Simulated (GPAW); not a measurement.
Consider KBiO3 (Pm-3m).

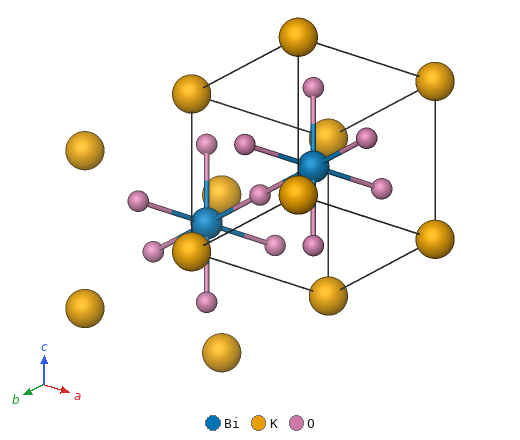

The structure (bismuth blue, potassium orange, oxygen pink). 1×2×1 cells are drawn. Some periodic images of atoms are drawn too.

```cif
data_structure
_symmetry_space_group_name_H-M 'P 1'
_symmetry_Int_Tables_number 1
_cell_length_a 4.2842
_cell_length_b 4.2842
_cell_length_c 4.2842
_cell_angle_alpha 90.000
_cell_angle_beta 90.000
_cell_angle_gamma 90.000
_cell_volume 78.63
loop_
_atom_site_label
_atom_site_type_symbol
_atom_site_fract_x
_atom_site_fract_y
_atom_site_fract_z
_atom_site_occupancy
Bi1 Bi 0.50000 0.50000 0.50000 1
K2 K 0.00000 0.00000 0.00000 1
O3 O 0.00000 0.50000 0.50000 1
O4 O 0.50000 0.00000 0.50000 1
O5 O 0.50000 0.50000 0.00000 1
```

Absorber: atom 2, with 12 O at 3.03 Å (cuboctahedral, site symmetry m-3m). Method: GPAW, LDA, excited-electron core hole (neutral cell), 20-atom cell with 7.4 Å between holes, 5×5×5 k points, dipole transitions, Gaussian full width 0.9 eV up to 4 eV, rising linearly to 3.5 eV at 25 eV, without spin-orbit coupling.

Q: What does the K K edge look like?

Main maxima up to 30 eV above the zero (height): 10.4 eV (3.99) and 24.3 eV (1.60). A K edge sees empty p states on the absorber. The total-energy difference is 3608.35 eV. One term is added: -19.73 eV, since the hole is spin-paired here and a spin-polarised one costs that much less in the free atom (computed apart). The photon energy is then 3588.62 eV. The tabulated edge of the element is 3608.4 eV. The functional leaves an error in such absolute values: in the free atom LDA prices this hole 11.1 eV below PBE (computed apart), and PBE is itself good to a few eV.

The K K spectrum (energy from the lowest empty level; intensity scaled to a mean of 1 over the first 20 eV):

```csv
E (eV),intensity
-2.0,0.00
-0.5,0.00
1.0,0.00
2.5,0.00
4.0,0.00
5.5,0.19
7.0,1.43
8.5,2.09
10.0,3.75
11.5,2.41
13.0,0.83
14.5,0.35
16.0,0.64
17.5,0.68
19.0,0.71
20.5,0.80
22.0,1.04
23.5,1.50
25.0,1.53
26.5,1.31
28.0,1.37
29.5,1.40
31.0,1.35
```

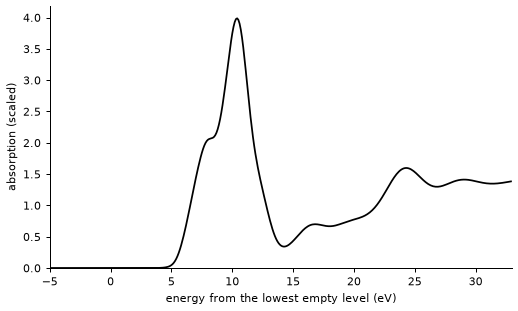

The K K edge.

The unit cell's mesh shows no gap over 0.35 eV. That is right for a metallic compound; for a small-gap or correlated insulator it would be the fault of the functional or of the assumed magnetic order, and the hole would be screened too well. Lifetime broadening is put in by hand, and intensities beyond about 20 eV depend on it and on the partial waves. The structure is a computed Materials Project entry and may be a hypothetical form.

What the underlying runs cost (GPAW, LDA, KBiO3, cutoff 500 eV), all on 4 MPI ranks of Arm Neoverse V2, shared host:

| run | atoms | k-mesh | spectrum's k-mesh | empty bands | core hole | wall time |
| --- | --- | --- | --- | --- | --- | --- |
| SCF | 5 | 6×6×6 | – | – | – | 7.9 s |
| core-level spectrum | 20 | 4×4×4 | 5×5×5 | 189 | XCH | 5.1 min |

[Banner, clock and machine lines of the logs are left out without a mark of their own.]

[Logs are printed without paths, hosts, clocks, repeated set-up lines and the standing remarks that a program may print on its own settings, such as how far it seeks lower states.]

[Hosts, paths, dates, database ids (printed as entryN), source tags and the programs' standing remarks are cut or masked in the printed files.]

[Lists of maxima count a maximum above −3 eV only where it reaches 4 % of the highest in the window and stands out from its surroundings by 2 % of it (1.5 % where it reaches 55 %); shoulders and weaker maxima are passed over, and of the rest the first, up to two pre-edge ones and the few strongest are named.]
